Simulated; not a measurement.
# Magnetic order in a calculation of CoCu₂GeSe₄

CoCu₂GeSe₄ in the tetragonal space group I4̄. Collinear spins, PBEsol+U. Arrows show the moments; their direction in space is only a way to draw them. Other atoms are drawn small. Thin lines mark a cell that repeats in the calculation.

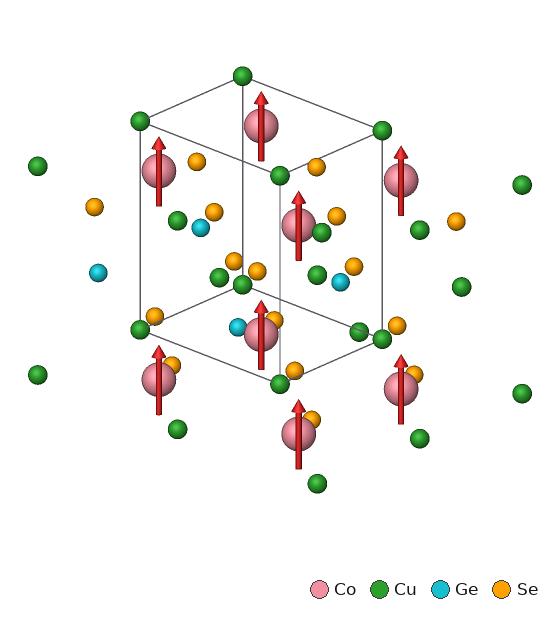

The Co atoms carry 2.32 μB each, as the program attributes them to the atoms. The cell that ran holds one such atom, so the moments of all Co atoms are parallel by construction. Whether this order is the lowest in energy takes runs of other orders to tell.

Measured cost: 6.6 min on 4 threads of Arm Neoverse V1, shared host (SCF, PBEsol+U, spin-polarised, CoCu2GeSe4, 8 atoms, k-mesh 8×8×8, cutoff 420 eV).
